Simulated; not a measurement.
**Energy of TiAl along a strain of the cell**

System: TiAl (P-6m2, 2 atoms in the cell).
Method: DFT PBEsol, scalar-relativistic, plane waves, PAW, PAW set soft_1, no spin polarisation.

The 6 runs differ only in the geometry, by a strain of the cell at fixed fractional positions. Against run 3, the strain is εzz = η. The structure derives from a Materials Project entry.

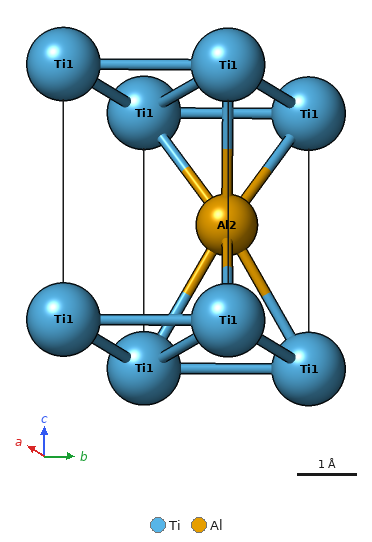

Figure 1. The structure of run 3 (ball-and-stick view of the cell of the calculation, seen at an oblique angle; atoms are numbered from 1 in the order of the input).

## Input of run 3
```yaml
crystal:
  lattice:
    - [2.8001, 0.0, 0.0]
    - [-1.40005, 2.4249577331, 0.0]
    - [0.0, 0.0, 4.6191923846]
  atoms:
    - { symbol: Ti, position: [0.0, 0.0, 0.0] }
    - { symbol: Al, position: [0.3333333333, 0.6666666667, 0.5] }
basis:
  ecutwfc: 520.0
kpoints:
  mp_grid: { grid: [18, 18, 10] }
hamiltonian:
  xc: pbesol
  pseudopotentials: { kind: paw, paw: { folder: soft_1 } }
scf:
  occupations: { method: gaussian, width: 0.15 }
output:
  forces: true
  stress: true
  eigenvalues: true
```

Command:
```bash
dft run input.yaml --threads 1 --pin off --max-ram 2048MiB --backend cpu --events-out ev --progress --plain --runs-dir out
```

Run 4 differs from it as follows:
```diff
-    - [0.0, 0.0, 4.6191923846]
+    - [0.0, 0.0, 4.804]
```

## Results, with one run withheld

| run | strain parameter η (%) | free energy per atom, from the lowest run given (meV) | pressure (GPa) |
| --- | --- | --- | --- |
| 1 | −11.9998 | 253.54 | 28.35 |
| 2 | −7.9991 | 112.92 | 18.28 |
| 3 | 0.0000 | 0.00 | 3.83 |
| 4 | 4.0009 | ? | ? |
| 5 | 7.9994 | 53.59 | −4.59 |
| 6 | 12.0001 | 122.34 | −7.15 |

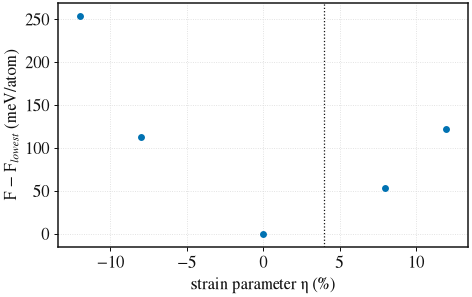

Figure 2. Free energy per atom of the runs given; the dotted line marks run 4.

Estimate the energy of run 4 from the others.

A cubic polynomial in the coordinate, fitted to the 5 runs given, misses them by at most 0.16 meV per atom. With x = η − 0.0001, it reads F = −0.15865 − 2.3025 x + 1.3058 x² − 0.021975 x³ (meV per atom). At run 4 it gives 10.12 meV per atom, and the run itself gives 10.15. The fit has its minimum at η = 0.9023 %.

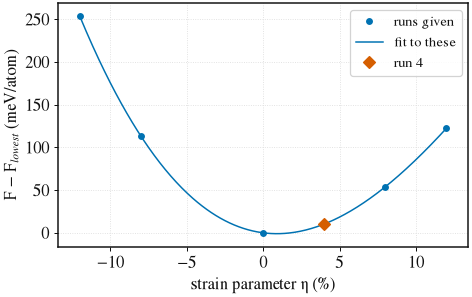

Figure 3. The fit and the withheld run.

## Output, shortened to warnings, some set-up lines, iterations and results (run 4)
```
Warning: [file] the record states the generating functional pbe (its physics header spells it `PBE`), which answers neither for hamiltonian.xc's functional nor for the pbesol family's — results may be inconsistent (PPs are generated against a specific XC)
Warning: [file] the record states the generating functional pbe (its physics header spells it `PBE`), which answers neither for hamiltonian.xc's functional nor for the pbesol family's — results may be inconsistent (PPs are generated against a specific XC)
Basis set: ecut = 520 eV, 893 PW (Γ), exchange–correlation on 48×48×72 points (8 copies of the dense FFT grid, shifted against one another)
Symmetry: 12 space group operations
k-points: 222 of 3240 (time reversal used)
Initial density: superposition of atomic densities (chi_scale 0.1, normalization cell, long waves kept (reshape's long-wave potential 0.00 eV rms))
[...]
SCF iter   1: F=—  HF=-2999.295155 eV  |F-HF|=—  |Δ(HF+E_count)|=         —  Δρ=4.26e-2  dr2=1.00e0  ethr=3.10e-3  ⟨swp⟩=4.8  Hψ=13412  notcnv=0
SCF iter   2: F=—  HF=-2999.088569 eV  |F-HF|=—  |Δ(HF+E_count)|=   2.07e-1  Δρ=2.33e-2  dr2=5.55e-1  ethr=3.10e-3  ⟨swp⟩=2.4  Hψ=5722  notcnv=0  defer=28
SCF iter   3: F=—  HF=-2998.946088 eV  |F-HF|=—  |Δ(HF+E_count)|=   1.42e-1  Δρ=8.29e-3  dr2=3.78e-2  ethr=3.10e-3  ⟨swp⟩=2.0  Hψ=4355  notcnv=0  defer=28
SCF iter   4: F=—  HF=-2998.934151 eV  |F-HF|=—  |Δ(HF+E_count)|=   1.19e-2  Δρ=1.44e-3  dr2=5.29e-4  ethr=2.52e-4  ⟨swp⟩=2.3  Hψ=5777  notcnv=0  defer=35
SCF iter   5: F=—  HF=-2998.933980 eV  |F-HF|=—  |Δ(HF+E_count)|=   1.71e-4  Δρ=3.44e-4  dr2=2.35e-5  ethr=3.52e-6  ⟨swp⟩=2.0  Hψ=3386  notcnv=0  defer=35
SCF iter   6: F=—  HF=-2998.933960 eV  |F-HF|=—  |Δ(HF+E_count)|=   1.99e-5  Δρ=4.84e-5  dr2=5.27e-7  ethr=1.57e-7  ⟨swp⟩=2.4  Hψ=3606  notcnv=0  defer=35
SCF iter   7: F=-2998.933961 eV  HF=-2998.933961 eV  |F-HF|=3.94e-9  |Δ(HF+E_count)|=   1.32e-7  Δρ=3.39e-6  dr2=5.09e-9  ethr=6.67e-10  ⟨swp⟩=5.5  Hψ=11975  notcnv=0
SCF 1 converged in 7 iterations: F = -2998.933961 eV  dr2 = 5.09e-9
SCF converged after 7 iterations
Free energy (F): -2998.933961 eV
Harris-Foulkes:  -2998.933961 eV  (|F-HF|=3.94e-9)
Internal energy: -2998.910519 eV  (E = F + TS)
E sigma→0 (E₀):  -2998.922240 eV
Entropy (-TS):   -0.023442 eV (-11.721 meV/atom)
Fermi energy:    10.640645 eV
--- Per-component energies (eV) ---
  E_band       = -165.899648
  E_kinetic    = 304.364449
  E_local      = -1235.419585  (includes V_loc(G=0)·N_el)
  E_nonlocal   = 72.509360
  E_hartree    = 522.329807
  E_xc         = -152.991321
  E_vxc        = -174.763012  (∫ρ·V_xc dr)
  E_paw        = -1474.233028  (= ΣΔE_a)
  E_vpaw       = -177.252598  (= ΣTr[D̂ρ^β])
  E_aug_tail   = -0.000027  (compensation charges beyond the density's cutoff)
  E_ewald      = -1035.628696
  E_core_change = 0.158524  (= ΣΔE_core)
  E_smearing   = -0.023442  (= −TS)
  E_closure    = 0.000000  (closes the sum)
  Σ components = -2998.933961   (vs F -2998.933961, Δ=0.00e0)
--- Forces (eV/Å), atoms counted from 1 ---
  atom   1  Ti     0.00000000     0.00000000     0.00000000
  atom   2  Al     0.00000000     0.00000000     0.00000000
  max |Σ_I F_I| component: 1.85e-17 eV/Å
--- Stress (GPa, compression-positive) ---
        2.074570       0.000000       0.000000
        0.000000       2.074570       0.000000
        0.000000       0.000000      -7.193657
  P = ⅓ Tr σ = -1.0148 GPa (-10.148 kbar)
```

Warnings of the run: the PAW datasets were made with another functional.

Time and hardware: 6 timed runs behind this (PBEsol single point; inputs of 2 atoms) took 16 to 23 s of wall time each (median 19 s), on one thread of Arm Neoverse N1. The hosts were shared, so the times are rough. The program was a development build.
